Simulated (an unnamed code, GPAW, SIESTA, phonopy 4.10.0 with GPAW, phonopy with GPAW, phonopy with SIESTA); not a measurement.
# LiH (Fm-3m): modes at Γ in several programs

Wanted: relaxed cell and Γ modes of LiH (Fm-3m), from more than one program.

Calculated with GPAW 26.7.0; DFT LDA, scalar-relativistic, plane waves, GPAW PAW setups (first level).

The database entry behind the starting cell differs from later determinations by our own check (the deuteride, about 0.2 % short), so it need not match the best structure at ambient conditions.

## 1. Set-up

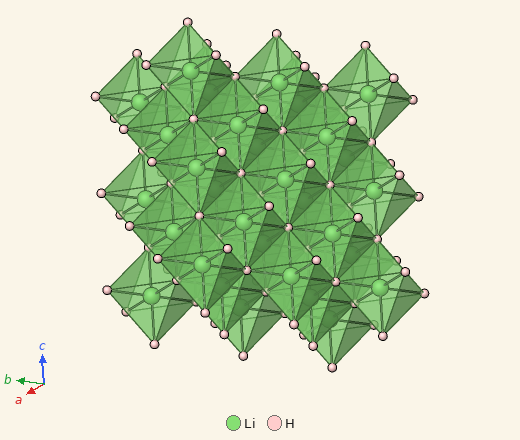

Start, viewed from a free direction; lithium green, hydrogen pink. 1×2×2 cells are drawn. This picture shows the conventional cell, with its axes. Some periodic images of atoms are drawn too.

Coordinates:

```cif
data_structure
_symmetry_space_group_name_H-M 'Fm-3m'
_symmetry_Int_Tables_number 225
_cell_length_a 4.0735
_cell_length_b 4.0735
_cell_length_c 4.0735
_cell_angle_alpha 90.000
_cell_angle_beta 90.000
_cell_angle_gamma 90.000
_cell_volume 67.59
loop_
_atom_site_label
_atom_site_type_symbol
_atom_site_symmetry_multiplicity
_atom_site_Wyckoff_symbol
_atom_site_fract_x
_atom_site_fract_y
_atom_site_fract_z
_atom_site_occupancy
Li1 Li 4 a 0.00000 0.00000 0.00000 1
H1 H 4 b 0.50000 0.00000 0.00000 1
```

## 2. A probe with smearing

A cheap run with smearing and empty bands tells whether the crystal has a gap, which sets the smearing width and the k meshes later on.

This step: DFT LDA, scalar-relativistic, plane waves, PAW (unnamed code).

input.yaml reads:

```yaml
crystal:
  lattice:
    - [0.0, 2.03675, 2.03675]
    - [2.03675, 0.0, 2.03675]
    - [2.03675, 2.03675, 0.0]
  atoms:
    - { symbol: Li, position: [0.0, 0.0, 0.0] }
    - { symbol: H, position: [0.5, 0.5, 0.5] }
kpoints:
  mp_grid: { grid: [8, 8, 8] }
hamiltonian:
  xc: lda
scf:
  occupations: { method: gaussian, width: 0.1 }
output:
  forces: true
  stress: true
  eigenvalues: true
```

Run with:

```bash
dft run input.yaml --threads 4 --pin off --max-ram 9216MiB --backend cpu --events-out ev --progress --plain --runs-dir out
```

Output:

```text
Engine: dft, x86_64-unknown-linux-gnu
Pseudopotentials: kind: paw
Pseudopotential: Li, paw, valence charge 3, recommended cutoff 420 eV (normal), Li.paw
Pseudopotential: H, paw, valence charge 1, recommended cutoff 420 eV (normal), H.paw
Functional definition: SPW92
  exchange = slater_x
  correlation = pw_c
Crystal: 2 atoms, lattice volume = 16.898 Å³
Basis set: ecut = 420 eV, 331 PW (Γ)
Bands: 6, of which v1, the nominal top of the filled ones, is band 2 counted from 1 (1 counted from 0)
Symmetry: 48 space group operations
Space group: Fm-3m (ITA 225), of the structure as read, at distance tolerance 2.6e-5 Å
k-points: 29 of 512
Non-local potential: Li, projectors of the file, l = 0: 3, l = 1: 2, l = 2: 1
Non-local potential: H, projectors of the file, l = 0: 2, l = 1: 1
PAW form: soft (Blöchl's): semilocal exchange-correlation on the pseudo side does not see the compensation charge
[...]
E_vpaw       = -12.034310  (= ΣTr[D̂ρ^β])
  E_aug_tail   = -0.000968  (compensation charges beyond the density's cutoff)
  E_ewald      = -92.592916
  E_smearing   = -0.000000  (= −TS)
  E_closure    = -0.000000  (closes the sum)
  Σ components = -218.186956   (vs F -218.186956, Δ=0.00e0)
--- Forces (eV/Å), atoms counted from 1 ---
  atom   1  Li    -0.00000000     0.00000000     0.00000000
  atom   2  H      0.00000000    -0.00000000    -0.00000000
  max |Σ_I F_I| component: 9.59e-31 eV/Å
--- Stress (GPa, compression-positive) ---
       -4.080787       0.000000      -0.000000
        0.000000      -4.080787       0.000000
        0.000000       0.000000      -4.080787
  P = ⅓ Tr σ = -4.0808 GPa (-40.808 kbar)
--- Band table (eV; the first three rows and the last of 29) ---
  k-point 0: bands = ["-43.0030", "-4.9088", "15.9845", "17.3948", "17.3948", "17.3948"]
  k-point 1: bands = ["-42.9967", "-4.6403", "13.7115", "16.3124", "16.8804", "16.8804"]
  k-point 2: bands = ["-42.9812", "-3.8687", "9.6704", "14.9272", "16.2125", "16.2125"]
  k-point 28: bands = ["-42.9458", "0.2388", "5.3343", "5.3343", "11.5760", "17.1940"]
[key lines of the parts left out:]
SCF converged after 6 iterations
Free energy (F): -218.186956 eV
Fermi energy:    1.796924 eV
```

The job ended after 0.14 s (4 threads of Intel Xeon 6975P-C (Granite Rapids), shared host; peak memory 0.29 GiB).

Worked out from the results:

```
pressure          : -4.081 GPa
gap on the k-mesh : 2.656 eV
volume per atom   : 8.449 Å³
```

A gap of 2.7 eV opens on this mesh, so the crystal is taken as an insulator; the start stands at -4.1 GPa.

## 3. The level's own cell, GPAW LDA

A level has its own equilibrium cell, which is sought here; levels that aren't relaxed below take the first one's cell. Plane waves don't move with the atoms and converge with the cutoff; the PAW setups add fixed atomic parts.

This step: DFT LDA, scalar-relativistic, plane waves, GPAW PAW setups (GPAW 26.7.0).

relax.py reads:

```python
import os
import numpy as np
from ase.io import read, write
from gpaw import GPAW, PW, FermiDirac
from ase.constraints import FixSymmetry
from ase.optimize import BFGS
from ase.filters import FrechetCellFilter

def calculator(label):
    return GPAW(mode=PW(850), xc='LDA', kpts={'size': (10, 10, 10), 'gamma': True}, occupations=FermiDirac(0.01),
                convergence={'forces': 1e-4, 'density': 1e-7}, maxiter=200, txt=label + '.txt')

atoms = read('POSCAR')
atoms.set_constraint(FixSymmetry(atoms, symprec=1e-3))
atoms.calc = calculator('relax')
opt = BFGS(FrechetCellFilter(atoms), trajectory='relax.traj')
if not opt.run(fmax=0.002, steps=80):
    raise RuntimeError('relaxation not converged')
print('cell', atoms.cell.cellpar().round(4), 'volume per atom', round(atoms.get_volume() / len(atoms), 4))
```

POSCAR reads:

```
Li H 
 1.0000000000000000
     0.0000000000000000    2.0367500000000001    2.0367500000000001
     2.0367500000000001    0.0000000000000000    2.0367500000000001
     2.0367500000000001    2.0367500000000001    0.0000000000000000
 Li  H  
   1   1
Direct
  0.0000000000000000  0.0000000000000000 -0.0000000000000000
  0.5000000000000000  0.5000000000000000  0.5000000000000000
```

Run with:

```bash
mpirun -n 4 gpaw python relax.py
```

Output:

```text
[clock times left out]
Step          Energy          fmax
BFGS:    0       -6.432291        0.180026
BFGS:    1       -6.433652        0.173526
BFGS:    2       -6.450463        0.014045
BFGS:    3       -6.450571        0.000972
cell [ 2.7868  2.7868  2.7868 60.     60.     60.    ] volume per atom 7.6517
cell [ 2.7868  2.7868  2.7868 60.     60.     60.    ] volume per atom 7.6517
cell [ 2.7868  2.7868  2.7868 60.     60.     60.    ] volume per atom 7.6517
cell [ 2.7868  2.7868  2.7868 60.     60.     60.    ] volume per atom 7.6517
```

Step by step:

```tsv
step	energy less that of the first step (eV)	volume (Å³)
1	0.0000	16.90
2	-0.0014	16.83
3	-0.0182	15.19
4	-0.0183	15.30
```

```tsv
conventional cell, symmetrised	before	after	change
a (Å)	4.074	3.941	-3.3 %
b (Å)	4.074	3.941	-3.3 %
c (Å)	4.074	3.941	-3.3 %
volume (Å³/atom)	8.45	7.65	-9.4 %
```

The relaxed structure:

```xyz
2
Lattice="0.0000 1.9705 1.9705 1.9705 0.0000 1.9705 1.9705 1.9705 0.0000" Properties=species:S:1:pos:R:3 pbc="T T T"
Li    0.0000    0.0000    0.0000
H     1.9705    1.9705    1.9705
```

Worked out from the results:

```
volume per atom : 7.652 Å³
```

The cutoff is raised for this step, since the stress converges more slowly than the forces and a low one would shrink the cell.

## 4. Displaced cells, GPAW LDA (own cell)

At the zone centre all cells move alike, so single atoms of the unit cell are moved, by 0.02 Å along the few directions that symmetry leaves unlike.

forces.py reads:

```python
import os
import numpy as np
from ase.io import read, write
from gpaw import GPAW, PW, FermiDirac
from glob import glob
from ase.parallel import parprint, world

def calculator(label):
    return GPAW(mode=PW(600), xc='LDA', kpts={'size': (10, 10, 10), 'gamma': True}, occupations=FermiDirac(0.01),
                convergence={'forces': 1e-4, 'density': 1e-7}, maxiter=200, txt=label + '.txt')

forces = []
for name in sorted(glob('POSCAR-*')):
    atoms = read(name, format='vasp')
    atoms.calc = calculator(name.replace('POSCAR', 'disp'))
    forces.append(atoms.get_forces())
    parprint(name, 'energy', round(atoms.get_potential_energy(), 6), 'eV  largest force', round(float(abs(forces[-1]).max()), 5), 'eV/A', flush=True)
if world.rank == 0:
    np.save('forces.npy', np.array(forces))
```

POSCAR reads:

```
Li H 
 1.0000000000000000
     0.0000000000000000    1.9705434999999987    1.9705434999999991
     1.9705434999999989    0.0000000000000000    1.9705434999999991
     1.9705434999999989    1.9705434999999987    0.0000000000000000
 Li  H  
   1   1
Direct
  0.0000000000000000 -0.0000000000000000  0.0000000000000000
  0.5000000000000000  0.5000000000000000  0.4999999999999999
```

displace.py reads:

```python
import phonopy
from phonopy.interface.calculator import read_crystal_structure, write_supercells_with_displacements

cell, info = read_crystal_structure('POSCAR', interface_mode='vasp')
ph = phonopy.Phonopy(cell, supercell_matrix=[1, 1, 1], primitive_matrix='P')
ph.generate_displacements(distance=0.02)
write_supercells_with_displacements('vasp', ph.supercell, ph.supercells_with_displacements)
ph.save('phonopy_disp.yaml')
print(len(ph.supercells_with_displacements), 'displaced supercells of', len(ph.supercell), 'atoms')
```

Run with:

```bash
python displace.py
mpirun -n 4 gpaw python forces.py
```

Output:

```text
POSCAR-001 energy -6.447933 eV  largest force 0.01844 eV/A
POSCAR-002 energy -6.447933 eV  largest force 0.01844 eV/A
```

Worked out from the results:

```
net force left over, by displaced cell : 0, 0 eV/Å
```

The largest force component is 0.018 eV/Å. The forces are taken at 600 eV, well under the cutoff of the relaxation, so they carry a larger basis error.

## 5. From forces to phonons, GPAW LDA (own cell)

Forces over shifts give the constants, symmetry fills in the rest, and the drift of the forces is removed so that the acoustic modes vanish at Γ.

phonons.py reads:

```python
import numpy as np
import phonopy

ph = phonopy.load('phonopy_disp.yaml', produce_fc=False, is_nac=False)
f = np.load('forces.npy')
ph.forces = f - f.mean(axis=1, keepdims=True)
ph.produce_force_constants()
ph.symmetrize_force_constants()
ph.run_qpoints([[0, 0, 0]])
print('THz', np.round(ph.qpoints.frequencies[0], 3))
ph.set_irreps([0, 0, 0], degeneracy_tolerance=0.05)
ph.show_irreps()
```

Run with:

```bash
python phonons.py
```

Output:

```text
THz [-0.     0.     0.    19.027 19.027 19.027]

-------------------------------
  Irreducible representations
-------------------------------
q-point: [0. 0. 0.]
Point group: m-3m
Point group at q-point: m-3m

Original rotation matrices:

     1         2         3         4         5         6
 --------  --------  --------  --------  --------  --------
  1  0  0  -1  0  0   1  1  1  -1 -1 -1   0  1  0   0 -1  0
  0  1  0   0 -1  0   0  0 -1   0  0  1   1  0  0  -1  0  0
  0  0  1   0  0 -1  -1  0  0   1  0  0  -1 -1 -1   1  1  1

     7         8         9        10        11        12
 --------  --------  --------  --------  --------  --------
  0  0 -1   0  0  1  -1 -1 -1   1  1  1   0 -1  0   0  1  0
  1  1  1  -1 -1 -1   0  0  1   0  0 -1  -1  0  0   1  0  0
  0 -1  0   0  1  0   0  1  0   0 -1  0   0  0 -1   0  0  1

    13        14        15        16        17        18
 --------  --------  --------  --------  --------  --------
  0  0  1   0  0 -1  -1  0  0   1  0  0   0  0  1   0  0 -1
 -1 -1 -1   1  1  1   0 -1  0   0  1  0   1  0  0  -1  0  0
  1  0  0  -1  0  0   1  1  1  -1 -1 -1   0  1  0   0 -1  0

    19        20        21        22        23        24
 --------  --------  --------  --------  --------  --------
 -1  0  0   1  0  0  -1 -1 -1   1  1  1   0 -1  0   0  1  0
  1  1  1  -1 -1 -1   0  1  0   0 -1  0   0  0 -1   0  0  1
  0  0 -1   0  0  1   1  0  0  -1  0  0   1  1  1  -1 -1 -1

    25        26        27        28        29        30
 --------  --------  --------  --------  --------  --------
  0  1  0   0 -1  0   0  0 -1   0  0  1   1  0  0  -1  0  0
 -1 -1 -1   1  1  1   0 -1  0   0  1  0   0  0  1   0  0 -1
  0  0  1   0  0 -1  -1  0  0   1  0  0  -1 -1 -1   1  1  1

    31        32        33        34        35        36
 --------  --------  --------  --------  --------  --------
  1  1  1  -1 -1 -1   0  1  0   0 -1  0   0  0 -1   0  0  1
[...]
37        38        39        40        41        42
 --------  --------  --------  --------  --------  --------
[...]
43        44        45        46        47        48
 --------  --------  --------  --------  --------  --------
[...]
Transformation matrix:

 0.000  0.500  0.500
 0.500  0.000  0.500
 0.500  0.500  0.000

Rotation matrices after transformation matrix:

     E         i        C4        S4       C4^2       sgh
 --------  --------  --------  --------  --------  --------
[...]
C4        S4       C4^2       sgh       C2        sgd
 --------  --------  --------  --------  --------  --------
[...]
C4^2       sgh       C2        sgd       C3        S6
 --------  --------  --------  --------  --------  --------
[...]
C2        sgd       C3        S6        C4        S4
 --------  --------  --------  --------  --------  --------
[...]
C3        S6        C2        sgd       C3        S6
 --------  --------  --------  --------  --------  --------
[...]
C4        S4        C3        S6        C4        S4
 --------  --------  --------  --------  --------  --------
[...]
0  1  0   0 -1  0   0  0  1   0  0 -1   0  0  1   0  0 -1
  1  0  0  -1  0  0   1  0  0  -1  0  0   0 -1  0   0  1  0

    C3        S6        C2        sgd       C3        S6
 --------  --------  --------  --------  --------  --------
  0 -1  0   0  1  0  -1  0  0   1  0  0   0 -1  0   0  1  0
  0  0  1   0  0 -1   0  0  1   0  0 -1   0  0 -1   0  0  1
 -1  0  0   1  0  0   0  1  0   0 -1  0   1  0  0  -1  0  0

    C2        sgd       C3        S6        C4        S4
 --------  --------  --------  --------  --------  --------
 -1  0  0   1  0  0   0  1  0   0 -1  0   1  0  0  -1  0  0
  0  0 -1   0  0  1   0  0 -1   0  0  1   0  0 -1   0  0  1
  0 -1  0   0  1  0  -1  0  0   1  0  0   0  1  0   0 -1  0

Character table:

  1 (  -0.000): T1u
    ( 3,   0.0) ( 3, 180.0) ( 1,   0.0) ( 1, 180.0) ( 1, 180.0) ( 1,   0.0)
    ( 1,   0.0) ( 1, 180.0) ( 1, 180.0) ( 1,   0.0) ( 1, 180.0) ( 1,   0.0)
    ( 1, 180.0) ( 1,   0.0) ( 1, 180.0) ( 1,   0.0) ( 0,   0.0) ( 0,   0.0)
    ( 1, 180.0) ( 1,   0.0) ( 0,   0.0) ( 0,   0.0) ( 1,   0.0) ( 1, 180.0)
    ( 0,   0.0) ( 0,   0.0) ( 1, 180.0) ( 1,   0.0) ( 0,   0.0) ( 0,   0.0)
    ( 1,   0.0) ( 1, 180.0) ( 0,   0.0) ( 0,   0.0) ( 1,   0.0) ( 1, 180.0)
    ( 0,   0.0) ( 0,   0.0) ( 1, 180.0) ( 1,   0.0) ( 0,   0.0) ( 0,   0.0)
    ( 1, 180.0) ( 1,   0.0) ( 0,   0.0) ( 0,   0.0) ( 1,   0.0) ( 1, 180.0)

  4 (  19.027): T1u
    ( 3,   0.0) ( 3, 180.0) ( 1,   0.0) ( 1, 180.0) ( 1, 180.0) ( 1,   0.0)
    ( 1,   0.0) ( 1, 180.0) ( 1, 180.0) ( 1,   0.0) ( 1, 180.0) ( 1,   0.0)
    ( 1, 180.0) ( 1,   0.0) ( 1, 180.0) ( 1,   0.0) ( 0,   0.0) ( 0,   0.0)
    ( 1, 180.0) ( 1,   0.0) ( 0,   0.0) ( 0,   0.0) ( 1,   0.0) ( 1, 180.0)
    ( 0,   0.0) ( 0,   0.0) ( 1, 180.0) ( 1,   0.0) ( 0,   0.0) ( 0,   0.0)
    ( 1,   0.0) ( 1, 180.0) ( 0,   0.0) ( 0,   0.0) ( 1,   0.0) ( 1, 180.0)
    ( 0,   0.0) ( 0,   0.0) ( 1, 180.0) ( 1,   0.0) ( 0,   0.0) ( 0,   0.0)
    ( 1, 180.0) ( 1,   0.0) ( 0,   0.0) ( 0,   0.0) ( 1,   0.0) ( 1, 180.0)
```

Worked out from the results:

```
highest optical zone-centre mode (no LO-TO term) : 634.7 cm⁻¹
lowest optical zone-centre mode                  : 634.7 cm⁻¹
```

No LO-TO term; unit eigenvectors of the mass-weighted matrix. The modes at Γ (shares of kinetic energy by element, %):

```tsv
mode	frequency (cm⁻¹)	symmetry	Li %	H %
1	0.0	T1u	87	13
2	0.0	T1u	87	13
3	0.0	T1u	87	13
4	634.7	T1u	13	87
5	634.7	T1u	13	87
6	634.7	T1u	13	87
```

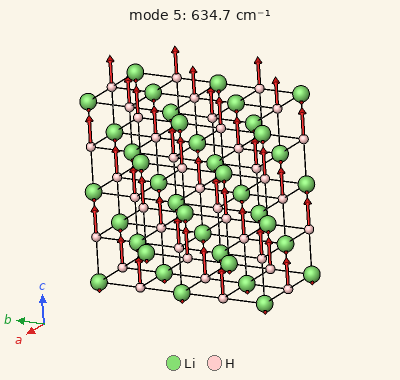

Displacement patterns of mode 5 at Γ; arrows are exaggerated. 1×2×2 conventional cells are drawn. Some periodic images of atoms are drawn too.

The lowest optical mode at Γ lies at 635 cm⁻¹.

## 6. Relaxing the cell, SIESTA LDA DZP

A level has its own equilibrium cell, which is sought here; levels that aren't relaxed below take the first one's cell. Strictly confined atomic orbitals (DZP) keep the basis small; forces then carry an error of the basis and a ripple from the real-space grid.

This step: DFT LDA, numerical atomic orbitals (DZP), PseudoDojo norm-conserving pseudopotentials converted to PSML (SIESTA 5.4.2).

relax.py reads:

```python
import os
import numpy as np
from ase.io import read, write
from ase.units import Rydberg
from ase.calculators.siesta import Siesta
from ase.calculators.siesta.parameters import Species
from ase.constraints import FixSymmetry
from ase.optimize import BFGS
from ase.filters import FrechetCellFilter

def calculator(label):
    return Siesta(label='siesta', directory=label, command='mpirun -n 4 siesta < PREFIX.fdf > PREFIX.out', xc='PW92', basis_set='DZP',
                  energy_shift=0.005 * Rydberg, mesh_cutoff=800 * Rydberg, spin='non-polarized', pseudo_path=os.path.abspath('pseudo'), symlink_pseudos=True,
                  species=[Species(symbol=e, basis_set='DZP', pseudopotential=e + '.psml') for e in ['Li', 'H']],
                  fdf_arguments={'kgrid.MonkhorstPack': ['10 0 0 0.0', '0 10 0 0.0', '0 0 10 0.0'], 'SCF.DM.Tolerance': 1e-6, 'MaxSCFIterations': 200, 'SCF.MustConverge': True,
                                 'ElectronicTemperature': '0.01 eV', 'SCF.Mixer.Weight': 0.2, 'SCF.Mixer.History': 8, 'Diag.ParallelOverK': True, 'PAO.Polarization.NonPerturbative': True,
                                 'Grid.CellSampling': ['0.5 0.5 0.0', '0.5 0.0 0.5', '0.0 0.5 0.5']})

atoms = read('POSCAR')
atoms.set_constraint(FixSymmetry(atoms, symprec=1e-3))
atoms.calc = calculator('relax')
opt = BFGS(FrechetCellFilter(atoms), trajectory='relax.traj')
if not opt.run(fmax=0.002, steps=80):
    raise RuntimeError('relaxation not converged')
print('cell', atoms.cell.cellpar().round(4), 'volume per atom', round(atoms.get_volume() / len(atoms), 4))
```

POSCAR is that of step 4.

Run with:

```bash
python relax.py
```

Output:

```text
[clock times left out]
Step          Energy          fmax
BFGS:    0     -210.044943        0.031029
BFGS:    1     -210.044983        0.029846
BFGS:    2     -210.045490        0.000169
cell [ 2.7706  2.7706  2.7706 60.     60.     60.    ] volume per atom 7.5194
```

The steps of the relaxation:

```tsv
step	energy less that of the first step (eV)	volume (Å³)
1	0.0000	15.30
2	0.0000	15.29
3	-0.0005	15.04
```

```tsv
conventional cell, symmetrised	before	after	change
a (Å)	3.941	3.918	-0.6 %
b (Å)	3.941	3.918	-0.6 %
c (Å)	3.941	3.918	-0.6 %
volume (Å³/atom)	7.65	7.52	-1.7 %
```

The relaxed structure:

```
Li H
1.0
     0.00000    1.95912    1.95912
     1.95912    0.00000    1.95912
     1.95912    1.95912    0.00000
Li H
1 1
Cartesian
  0.0000 0.0000 0.0000
  1.9591 1.9591 1.9591
```

Worked out from the results:

```yaml
volume_per_atom: 7.519 Å³
```

Its volume is 1.7 % below that of the first level.

## 7. Forces on displaced atoms, SIESTA LDA DZP (own cell)

forces.py reads:

```python
import os
import numpy as np
from ase.io import read, write
from ase.units import Rydberg
from ase.calculators.siesta import Siesta
from ase.calculators.siesta.parameters import Species
from glob import glob

def calculator(label):
    return Siesta(label='siesta', directory=label, command='mpirun -n 4 siesta < PREFIX.fdf > PREFIX.out', xc='PW92', basis_set='DZP',
                  energy_shift=0.005 * Rydberg, mesh_cutoff=800 * Rydberg, spin='non-polarized', pseudo_path=os.path.abspath('pseudo'), symlink_pseudos=True,
                  species=[Species(symbol=e, basis_set='DZP', pseudopotential=e + '.psml') for e in ['Li', 'H']],
                  fdf_arguments={'kgrid.MonkhorstPack': ['10 0 0 0.0', '0 10 0 0.0', '0 0 10 0.0'], 'SCF.DM.Tolerance': 1e-6, 'MaxSCFIterations': 200, 'SCF.MustConverge': True,
                                 'ElectronicTemperature': '0.01 eV', 'SCF.Mixer.Weight': 0.2, 'SCF.Mixer.History': 8, 'Diag.ParallelOverK': True, 'PAO.Polarization.NonPerturbative': True,
                                 'Grid.CellSampling': ['0.5 0.5 0.0', '0.5 0.0 0.5', '0.0 0.5 0.5']})

forces = []
for name in sorted(glob('POSCAR-*')):
    atoms = read(name, format='vasp')
    atoms.calc = calculator(name.replace('POSCAR', 'disp'))
    forces.append(atoms.get_forces())
    print(name, 'energy', round(atoms.get_potential_energy(), 6), 'eV  largest force', round(float(abs(forces[-1]).max()), 5), 'eV/A', flush=True)
np.save('forces.npy', np.array(forces))
```

POSCAR reads:

```
Li H 
 1.0000000000000000
     0.0000000000000000    1.9591173999999991    1.9591173999999987
     1.9591173999999996    0.0000000000000000    1.9591173999999991
     1.9591173999999996    1.9591173999999996    0.0000000000000000
 Li  H  
   1   1
Direct
  0.0000000000000000  0.0000000000000000 -0.0000000000000000
  0.4999999999999999  0.4999999999999999  0.5000000000000001
```

displace.py is that of step 4.

Run with:

```bash
python displace.py
python forces.py
```

Output:

```text
POSCAR-001 energy -210.045236 eV  largest force 0.01804 eV/A
POSCAR-002 energy -210.045236 eV  largest force 0.01804 eV/A
```

Numbers from this step:

```yaml
net_force_left_over_by_displaced_cell: 7.00e-5, 1.00e-4 eV/Å
```

The largest force component is 0.018 eV/Å.

(Continued in part 2 of 2.)

[Host names and launcher messages were left out of these logs when they were recorded.]

[Logs are printed without paths, hosts, clocks, repeated set-up lines and the standing remarks that a program may print on its own settings, such as how far it seeks lower states.]

[Hosts, paths, dates, database ids (printed as entryN), source tags and the programs' standing remarks are cut or masked in the printed files.]
